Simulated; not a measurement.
**Geometry relaxation of ZnO (part 1 of 2)**

ZnO (P6₃mc, 4 atoms in the cell), computed with DFT LDA, scalar-relativistic, plane waves, PAW, no spin polarisation.

The structure derives from an entry of the Crystallography Open Database. It belongs to a series of runs on one base structure; here: relaxed again under DFT LDA, scalar-relativistic, plane waves, PAW. Figures and captions count atoms from 1; the log counts them from 0 in places.

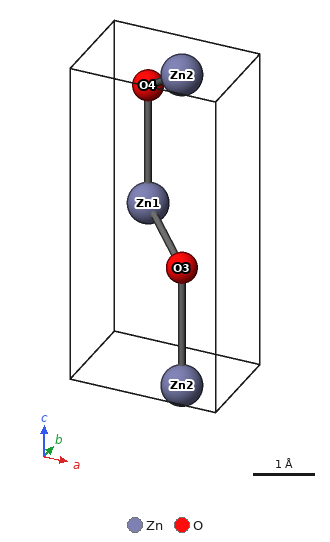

The starting structure (ball-and-stick view of the cell of the calculation, seen slightly off an axis; atoms are numbered from 1 in the order of the input). Near neighbours in the crystal (not all of them lie inside the picture): Zn has 4 O at 2.00 to 2.01 Å; O has 4 Zn at 2.00 to 2.01 Å.

## Input file
```yaml
crystal:
  lattice:
    - [3.2794963784, 0.0, 0.0]
    - [-1.6397481892, 2.8401271753, 0.0]
    - [0.0, 0.0, 5.2933196489]
  atoms:
    - { symbol: Zn, position: [0.3333333333, 0.6666666667, 0.4999697863] }
    - { symbol: Zn, position: [0.6666666667, 0.3333333333, -3.02137e-05] }
    - { symbol: O, position: [0.6666666667, 0.3333333333, 0.3790402137] }
    - { symbol: O, position: [0.3333333333, 0.6666666667, 0.8790402137] }
basis:
  ecutwfc: 420
kpoints:
  mp_grid: { grid: [12, 12, 6] }
hamiltonian:
  xc: lda
scf:
  occupations: { method: gaussian, width: 0.02 }
output:
  forces: true
  stress: true
  eigenvalues: true
relax:
  adjacent_minimum: "off"
  f_tol: 0.005
  max_steps: 50
  cell: { stress_tol: 0.05 }
```

Machine: 1 thread of Arm Neoverse V1, 24 GiB of memory available, shared host.

Command:
```bash
dft run input.yaml --threads 1 --pin off --max-ram 2560MiB --backend cpu --events-out ev --progress --plain --runs-dir out
```

## Output
```
Engine: dft, aarch64-unknown-linux-gnu
Pseudopotentials: kind: paw
Pseudopotential: Zn, paw, valence charge 12, recommended cutoff 420 eV (normal), Zn.paw
Pseudopotential: O, paw, valence charge 6, recommended cutoff 420 eV (normal), O.paw
Functional definition: SPW92
  exchange = slater_x
  correlation = pw_c
Crystal: 4 atoms, lattice volume = 49.303 Å³
Basis set: ecut = 420 eV, 989 PW (Γ)
Bands: 22, of which v1, the nominal top of the filled ones, is band 18 counted from 1 (17 counted from 0)
Symmetry: 12 space group operations
Space group: P63mc (ITA 186), of the structure as read, at distance tolerance 3.7e-5 Å
k-points: 76 of 864 (time reversal used)
Non-local potential: Zn, projectors of the file, l = 0: 2, l = 1: 2, l = 2: 3, l = 3: 1
Non-local potential: O, projectors of the file, l = 0: 2, l = 1: 2, l = 2: 1
PAW form: soft (Blöchl's): semilocal exchange-correlation on the pseudo side does not see the compensation charge
PAW frozen core: Zn, regenerated for the run's functional, and the local potential with it (the file was generated under x = pbe(κ = 0.804, μ = 0.2195149727645171), c = pbe(β = 0.06672455060314922))
PAW frozen core: O, regenerated for the run's functional, and the local potential with it (the file was generated under x = pbe(κ = 0.804, μ = 0.2195149727645171), c = pbe(β = 0.06672455060314922))
PAW one-centre angular grid: Zn, 590 points (default); XC on 64 Gauss nodes
PAW one-centre angular grid: O, 110 points (default); XC on 64 Gauss nodes
Initial density: superposition of atomic densities (neutral atoms: chi_scale 0, normalization atom), corrected by the library's trained network
Initial wavefunctions: pseudopotential atomic-orbital guess
Functional: x = slater, c = lda
SCF iter   1: F=—  HF=-7603.829079 eV  |F-HF|=—  |Δ(HF+E_count)|=         —  Δρ=1.90e-2  dr2=1.55e-1  ethr=1.77e-3  ⟨swp⟩=6.0  Hψ=7343  notcnv=0
preconditioner: auto → Resta (q_TF=auto, 2.589 Å⁻¹)  ε∞=7.7  [insulator: Δε(μ)=0.480 eV  Ē_g=12.262 eV  σ=0.020 eV  W_gap=1.00  n_scr=22 (ndim 8)  ℏωp=31.7 eV  f_vac=0.043  D(μ)=0.00/eV (n_scr^D=0)  ε∞_Penn≈7.7]
SCF iter   2: F=—  HF=-7603.790222 eV  |F-HF|=—  |Δ(HF+E_count)|=   3.89e-2  Δρ=4.07e-3  dr2=2.86e-3  ethr=4.29e-4  ⟨swp⟩=3.0  Hψ=3914  notcnv=0
SCF iter   3: F=—  HF=-7603.789429 eV  |F-HF|=—  |Δ(HF+E_count)|=   7.93e-4  Δρ=2.07e-3  dr2=1.26e-3  ethr=7.94e-6  ⟨swp⟩=3.0  Hψ=3314  notcnv=0
SCF iter   4: F=—  HF=-7603.789000 eV  |F-HF|=—  |Δ(HF+E_count)|=   4.29e-4  Δρ=2.51e-4  dr2=2.29e-5  ethr=3.49e-6  ⟨swp⟩=1.8  Hψ=2716  notcnv=0
SCF iter   5: F=—  HF=-7603.789017 eV  |F-HF|=—  |Δ(HF+E_count)|=   1.71e-5  Δρ=1.79e-4  dr2=9.32e-6  ethr=6.36e-8  ⟨swp⟩=2.0  Hψ=2888  notcnv=0
SCF iter   6: F=—  HF=-7603.789010 eV  |F-HF|=—  |Δ(HF+E_count)|=   7.71e-6  Δρ=4.51e-5  dr2=6.19e-7  ethr=2.59e-8  ⟨swp⟩=2.0  Hψ=2888  notcnv=0
SCF iter   7: F=-7603.789010 eV  HF=-7603.789010 eV  |F-HF|=5.54e-8  |Δ(HF+E_count)|=   8.29e-8  Δρ=1.12e-5  dr2=5.85e-8  ethr=2.78e-10  ⟨swp⟩=5.1  Hψ=7291  notcnv=0
SCF 1 converged in 7 iterations: F = -7603.789010 eV  dr2 = 5.85e-8
  greatest PAW one-centre occupation: 0.987 electrons in one spin orbital (limit 2), on the Zn atom at site 0 (counted from 0), in its partial waves of l = 2
relax step   1: F+E_penalty+E_count = -7603.78900967 eV  Δ(F+E_penalty+E_count) = +0.000e0 eV  max|allowed force component| = 2.771e-3 eV/Å  Δτ_max = 0.0000 Å  P = -11.244 GPa  Ω = 49.303 Å³  (7 SCF iters, dr2 threshold 1.00e-7 eV, accepted)
Crystal: 4 atoms, lattice volume = 47.135 Å³
Basis set: ecut = 420 eV, 941 PW (Γ)
Initial density: handed on by an earlier stage of this run
Initial wavefunctions: those handed on with the density
iter 1 solved again at ethr=2.18e-5 eV; its pass at ethr=3.10e-3 eV (dr2=7.86e-3 eV) is discarded
SCF iter   1: F=—  HF=-7603.918153 eV  |F-HF|=—  |Δ(HF+E_count)|=         —  Δρ=4.36e-3  dr2=7.74e-3  ethr=2.18e-5  ⟨swp⟩=1.9  Hψ=8830  notcnv=0
preconditioner: auto → Resta (q_TF=auto, 2.608 Å⁻¹)  ε∞=7.6  [insulator: Δε(μ)=0.795 eV  Ē_g=12.676 eV  σ=0.020 eV  W_gap=1.00  n_scr=22 (ndim 8)  ℏωp=32.5 eV  f_vac=0.026  D(μ)=0.00/eV (n_scr^D=0)  ε∞_Penn≈7.6]
SCF iter   2: F=—  HF=-7603.915915 eV  |F-HF|=—  |Δ(HF+E_count)|=   2.24e-3  Δρ=1.36e-3  dr2=6.64e-4  ethr=2.15e-5  ⟨swp⟩=2.0  Hψ=3204  notcnv=0
SCF iter   3: F=—  HF=-7603.915739 eV  |F-HF|=—  |Δ(HF+E_count)|=   1.76e-4  Δρ=8.08e-4  dr2=3.84e-4  ethr=1.84e-6  ⟨swp⟩=2.4  Hψ=2775  notcnv=0
SCF iter   4: F=—  HF=-7603.915689 eV  |F-HF|=—  |Δ(HF+E_count)|=   5.00e-5  Δρ=5.55e-4  dr2=9.22e-5  ethr=1.07e-6  ⟨swp⟩=2.1  Hψ=2842  notcnv=0
SCF iter   5: F=—  HF=-7603.915669 eV  |F-HF|=—  |Δ(HF+E_count)|=   1.94e-5  Δρ=1.37e-4  dr2=5.44e-6  ethr=2.56e-7  ⟨swp⟩=2.0  Hψ=2881  notcnv=0
SCF iter   6: F=-7603.915671 eV  HF=-7603.915670 eV  |F-HF|=1.29e-7  |Δ(HF+E_count)|=   1.06e-6  Δρ=1.70e-5  dr2=1.38e-7  ethr=1.11e-9  ⟨swp⟩=3.5  Hψ=6684  notcnv=0
SCF 2 converged in 6 iterations: F = -7603.915671 eV  dr2 = 1.38e-7
  greatest PAW one-centre occupation: 0.987 electrons in one spin orbital (limit 2), on the Zn atom at site 1 (counted from 0), in its partial waves of l = 2
relax step   2: F+E_penalty+E_count = -7603.91567056 eV  Δ(F+E_penalty+E_count) = -1.267e-1 eV  max|allowed force component| = 3.653e-3 eV/Å  Δτ_max = 0.0008 Å  P = -5.481 GPa  Ω = 47.135 Å³  energy of the carried Pulay correction = +1.204e-2 eV  (6 SCF iters, dr2 threshold 4.00e-7 eV, accepted)
Crystal: 4 atoms, lattice volume = 45.246 Å³
Basis set: ecut = 420 eV, 881 PW (Γ)
iter 1 solved again at ethr=2.04e-5 eV; its pass at ethr=3.10e-3 eV (dr2=7.36e-3 eV) is discarded
SCF iter   1: F=—  HF=-7603.957756 eV  |F-HF|=—  |Δ(HF+E_count)|=         —  Δρ=4.31e-3  dr2=7.19e-3  ethr=2.04e-5  ⟨swp⟩=1.9  Hψ=8737  notcnv=0
preconditioner: auto → Resta (q_TF=auto, 2.626 Å⁻¹)  ε∞=7.5  [insulator: Δε(μ)=0.857 eV  Ē_g=12.962 eV  σ=0.020 eV  W_gap=1.00  n_scr=22 (ndim 8)  ℏωp=33.1 eV  f_vac=0.021  D(μ)=0.00/eV (n_scr^D=0)  ε∞_Penn≈7.5]
SCF iter   2: F=—  HF=-7603.955683 eV  |F-HF|=—  |Δ(HF+E_count)|=   2.07e-3  Δρ=1.26e-3  dr2=5.44e-4  ethr=2.00e-5  ⟨swp⟩=2.0  Hψ=3226  notcnv=0
SCF iter   3: F=—  HF=-7603.955553 eV  |F-HF|=—  |Δ(HF+E_count)|=   1.30e-4  Δρ=7.50e-4  dr2=3.09e-4  ethr=1.51e-6  ⟨swp⟩=2.9  Hψ=3187  notcnv=0
SCF iter   4: F=—  HF=-7603.955519 eV  |F-HF|=—  |Δ(HF+E_count)|=   3.46e-5  Δρ=5.34e-4  dr2=7.96e-5  ethr=8.57e-7  ⟨swp⟩=2.0  Hψ=2827  notcnv=0
SCF iter   5: F=—  HF=-7603.955499 eV  |F-HF|=—  |Δ(HF+E_count)|=   2.01e-5  Δρ=1.16e-4  dr2=3.70e-6  ethr=2.21e-7  ⟨swp⟩=2.0  Hψ=2878  notcnv=0
SCF iter   6: F=-7603.955499 eV  HF=-7603.955499 eV  |F-HF|=8.09e-8  |Δ(HF+E_count)|=   8.45e-7  Δρ=1.40e-5  dr2=8.00e-8  ethr=1.11e-9  ⟨swp⟩=3.4  Hψ=6679  notcnv=0
SCF 3 converged in 6 iterations: F = -7603.955499 eV  dr2 = 8.00e-8
relax step   3: F+E_penalty+E_count = -7603.95549949 eV  Δ(F+E_penalty+E_count) = -3.983e-2 eV  max|allowed force component| = 1.143e-2 eV/Å  Δτ_max = 0.0003 Å  P = +0.815 GPa  Ω = 45.246 Å³  energy of the carried Pulay correction = +2.298e-2 eV  (6 SCF iters, dr2 threshold 4.00e-7 eV, accepted)
Crystal: 4 atoms, lattice volume = 45.481 Å³
Basis set: ecut = 420 eV, 905 PW (Γ)
iter 1 solved again at ethr=3.46e-7 eV; its pass at ethr=3.10e-3 eV (dr2=1.25e-4 eV) is discarded
SCF iter   1: F=—  HF=-7603.954741 eV  |F-HF|=—  |Δ(HF+E_count)|=         —  Δρ=5.89e-4  dr2=1.31e-4  ethr=3.46e-7  ⟨swp⟩=2.0  Hψ=8414  notcnv=0
preconditioner: auto → Resta (q_TF=auto, 2.624 Å⁻¹)  ε∞=7.6  [insulator: Δε(μ)=0.792 eV  Ē_g=12.881 eV  σ=0.020 eV  W_gap=1.00  n_scr=22 (ndim 8)  ℏωp=33.0 eV  f_vac=0.027  D(μ)=0.00/eV (n_scr^D=0)  ε∞_Penn≈7.6]
SCF iter   2: F=—  HF=-7603.954702 eV  |F-HF|=—  |Δ(HF+E_count)|=   3.85e-5  Δρ=1.75e-4  dr2=9.00e-6  ethr=3.46e-7  ⟨swp⟩=2.0  Hψ=2948  notcnv=0
SCF iter   3: F=—  HF=-7603.954700 eV  |F-HF|=—  |Δ(HF+E_count)|=   2.12e-6  Δρ=9.82e-5  dr2=4.80e-6  ethr=2.50e-8  ⟨swp⟩=2.7  Hψ=3115  notcnv=0
SCF iter   4: F=—  HF=-7603.954700 eV  |F-HF|=—  |Δ(HF+E_count)|=   5.10e-7  Δρ=6.67e-5  dr2=1.24e-6  ethr=1.33e-8  ⟨swp⟩=2.0  Hψ=2814  notcnv=0
SCF iter   5: F=-7603.954699 eV  HF=-7603.954699 eV  |F-HF|=4.91e-9  |Δ(HF+E_count)|=   2.93e-7  Δρ=1.57e-5  dr2=6.73e-8  ethr=1.11e-9  ⟨swp⟩=5.9  Hψ=8201  notcnv=0
SCF 4 converged in 5 iterations: F = -7603.954699 eV  dr2 = 6.73e-8
relax step   4: F+E_penalty+E_count = -7603.95469940 eV  Δ(F+E_penalty+E_count) = +8.001e-4 eV  max|allowed force component| = 1.034e-2 eV/Å  Δτ_max = 0.0005 Å  P = -0.046 GPa  Ω = 45.481 Å³  energy of the carried Pulay correction = +2.159e-2 eV  (5 SCF iters, dr2 threshold 4.00e-7 eV, accepted)
Crystal: 4 atoms, lattice volume = 45.478 Å³
iter 1 solved again at ethr=1.31e-8 eV; its pass at ethr=3.10e-3 eV (dr2=4.70e-6 eV) is discarded
SCF iter   1: F=—  HF=-7603.954744 eV  |F-HF|=—  |Δ(HF+E_count)|=         —  Δρ=1.60e-4  dr2=4.74e-6  ethr=1.31e-8  ⟨swp⟩=2.3  Hψ=8271  notcnv=0
preconditioner: auto → Resta (q_TF=auto, 2.624 Å⁻¹)  ε∞=7.6  [insulator: Δε(μ)=0.799 eV  Ē_g=12.887 eV  σ=0.020 eV  W_gap=1.00  n_scr=22 (ndim 8)  ℏωp=33.0 eV  f_vac=0.027  D(μ)=0.00/eV (n_scr^D=0)  ε∞_Penn≈7.6]
SCF iter   2: F=—  HF=-7603.954742 eV  |F-HF|=—  |Δ(HF+E_count)|=   1.91e-6  Δρ=7.73e-5  dr2=1.18e-6  ethr=1.31e-8  ⟨swp⟩=2.0  Hψ=2810  notcnv=0
SCF iter   3: F=—  HF=-7603.954742 eV  |F-HF|=—  |Δ(HF+E_count)|=   4.64e-7  Δρ=8.44e-6  dr2=2.65e-8  ethr=3.26e-9  ⟨swp⟩=2.0  Hψ=2815  notcnv=0
SCF iter   4: F=—  HF=-7603.954742 eV  |F-HF|=—  |Δ(HF+E_count)|=   1.78e-8  Δρ=8.03e-6  dr2=2.10e-8  ethr=1.87e-11  ⟨swp⟩=5.1  Hψ=7277  notcnv=0
SCF iter   5: F=-7603.954742 eV  HF=-7603.954742 eV  |F-HF|=8.32e-10  |Δ(HF+E_count)|=   8.58e-9  Δρ=1.87e-6  dr2=1.53e-9  ethr=1.87e-11  ⟨swp⟩=3.1  Hψ=7618  notcnv=0
SCF 5 converged in 5 iterations: F = -7603.954742 eV  dr2 = 1.53e-9
relax step   5: F+E_penalty+E_count = -7603.95474168 eV  Δ(F+E_penalty+E_count) = -4.228e-5 eV  max|allowed force component| = 2.719e-3 eV/Å  Δτ_max = 0.0008 Å  P = -0.035 GPa  Ω = 45.478 Å³  energy of the carried Pulay correction = +2.161e-2 eV  (5 SCF iters, dr2 threshold 6.72e-9 eV, accepted)
Crystal: 4 atoms, lattice volume = 45.468 Å³
iter 1 solved again at ethr=2.47e-8 eV; its pass at ethr=3.10e-3 eV (dr2=8.88e-6 eV) is discarded
SCF iter   1: F=—  HF=-7603.954818 eV  |F-HF|=—  |Δ(HF+E_count)|=         —  Δρ=2.24e-4  dr2=8.65e-6  ethr=2.47e-8  ⟨swp⟩=2.1  Hψ=8490  notcnv=0
preconditioner: auto → Resta (q_TF=auto, 2.624 Å⁻¹)  ε∞=7.6  [insulator: Δε(μ)=0.798 eV  Ē_g=12.889 eV  σ=0.020 eV  W_gap=1.00  n_scr=22 (ndim 8)  ℏωp=33.0 eV  f_vac=0.027  D(μ)=0.00/eV (n_scr^D=0)  ε∞_Penn≈7.6]
SCF iter   2: F=—  HF=-7603.954815 eV  |F-HF|=—  |Δ(HF+E_count)|=   3.21e-6  Δρ=1.12e-4  dr2=2.22e-6  ethr=2.40e-8  ⟨swp⟩=2.0  Hψ=2755  notcnv=0
SCF iter   3: F=—  HF=-7603.954814 eV  |F-HF|=—  |Δ(HF+E_count)|=   8.88e-7  Δρ=1.27e-5  dr2=6.26e-8  ethr=6.16e-9  ⟨swp⟩=2.1  Hψ=2680  notcnv=0
SCF iter   4: F=—  HF=-7603.954814 eV  |F-HF|=—  |Δ(HF+E_count)|=   9.70e-9  Δρ=7.51e-6  dr2=1.98e-8  ethr=3.06e-11  ⟨swp⟩=5.2  Hψ=7126  notcnv=0
SCF iter   5: F=-7603.954814 eV  HF=-7603.954814 eV  |F-HF|=1.25e-9  |Δ(HF+E_count)|=   3.81e-9  Δρ=1.88e-6  dr2=1.29e-9  ethr=3.06e-11  ⟨swp⟩=4.4  Hψ=6313  notcnv=0
SCF 6 converged in 5 iterations: F = -7603.954814 eV  dr2 = 1.29e-9
relax step   6: F+E_penalty+E_count = -7603.95481383 eV  Δ(F+E_penalty+E_count) = -7.215e-5 eV  max|allowed force component| = 7.977e-5 eV/Å  Δτ_max = 0.0010 Å  P = +0.000 GPa  Ω = 45.468 Å³  energy of the carried Pulay correction = +2.167e-2 eV  (5 SCF iters, dr2 threshold 1.10e-8 eV, accepted)
Initial wavefunctions: pseudopotential atomic-orbital guess (no wavefunctions were taken with the density)
iter 1 solved again at ethr=1.78e-7 eV; its pass at ethr=3.10e-3 eV (dr2=6.41e-5 eV) is discarded
SCF iter   1: F=—  HF=-7603.939600 eV  |F-HF|=—  |Δ(HF+E_count)|=         —  Δρ=7.01e-4  dr2=3.25e-5  ethr=1.78e-7  ⟨swp⟩=3.0  Hψ=11800  notcnv=0
preconditioner: auto → Resta (q_TF=auto, 2.624 Å⁻¹)  ε∞=7.6  [insulator: Δε(μ)=0.796 eV  Ē_g=12.889 eV  σ=0.020 eV  W_gap=1.00  n_scr=22 (ndim 8)  ℏωp=33.0 eV  f_vac=0.026  D(μ)=0.00/eV (n_scr^D=0)  ε∞_Penn≈7.6]
SCF iter   2: F=—  HF=-7603.939597 eV  |F-HF|=—  |Δ(HF+E_count)|=   2.69e-6  Δρ=3.74e-4  dr2=1.59e-5  ethr=9.02e-8  ⟨swp⟩=2.1  Hψ=3029  notcnv=0
SCF iter   3: F=—  HF=-7603.939595 eV  |F-HF|=—  |Δ(HF+E_count)|=   2.04e-6  Δρ=1.42e-4  dr2=1.24e-6  ethr=4.41e-8  ⟨swp⟩=3.0  Hψ=3234  notcnv=0
SCF iter   4: F=—  HF=-7603.939596 eV  |F-HF|=—  |Δ(HF+E_count)|=   9.43e-7  Δρ=3.08e-5  dr2=2.47e-7  ethr=3.45e-9  ⟨swp⟩=2.0  Hψ=2887  notcnv=0
SCF iter   5: F=—  HF=-7603.939596 eV  |F-HF|=—  |Δ(HF+E_count)|=   1.36e-7  Δρ=5.33e-6  dr2=3.78e-9  ethr=6.87e-10  ⟨swp⟩=2.0  Hψ=2887  notcnv=0
SCF iter   6: F=—  HF=-7603.939596 eV  |F-HF|=—  |Δ(HF+E_count)|=   2.18e-8  Δρ=2.59e-6  dr2=1.03e-9  ethr=1.05e-11  ⟨swp⟩=2.0  Hψ=3020  notcnv=0
SCF iter   7: F=-7603.939596 eV  HF=-7603.939596 eV  |F-HF|=2.73e-12  |Δ(HF+E_count)|=  9.09e-11  Δρ=2.26e-7  dr2=9.72e-12  ethr=1.00e-12  ⟨swp⟩=3.0  Hψ=7250  notcnv=0
SCF 7 converged in 7 iterations: F = -7603.939596 eV  dr2 = 9.72e-12
relax step   7: F+E_penalty+E_count = -7603.93959573 eV  Δ(F+E_penalty+E_count) = +1.522e-2 eV  max|allowed force component| = 3.889e-6 eV/Å  Δτ_max = 0.0000 Å  P = -0.518 GPa  Ω = 45.468 Å³  stress off target by 5.19e-1 GPa  SCF on the basis re-selected at this cell (its energy is not comparable with the rows above)  (7 SCF iters)
basis re-selected at this cell: Δ(F+E_penalty+E_count) = +1.522e-2 eV, ΔP = -0.518 GPa vs the last step (what re-selecting the basis moved, of the pressure what is left beyond the Pulay correction that the steps carried, after the strain that the cell walked since its last selection, with what the two solves' SCF thresholds leave and, on support functions, any second-order correction that the steps lacked; it is no measure of the basis error at this ecutwfc). This SCF's stress stands 5.19e-1 GPa from its target on what of the cell is left free (relax.cell.stress_tol is 5.00e-2 GPa) and its largest allowed force component is 3.89e-6 eV/Å (relax.f_tol is 5.00e-3 eV/Å): not within both, so this SCF does not close the relaxation
Crystal: 4 atoms, lattice volume = 45.326 Å³
iter 1 solved again at ethr=1.21e-7 eV; its pass at ethr=3.10e-3 eV (dr2=4.36e-5 eV) is discarded
```
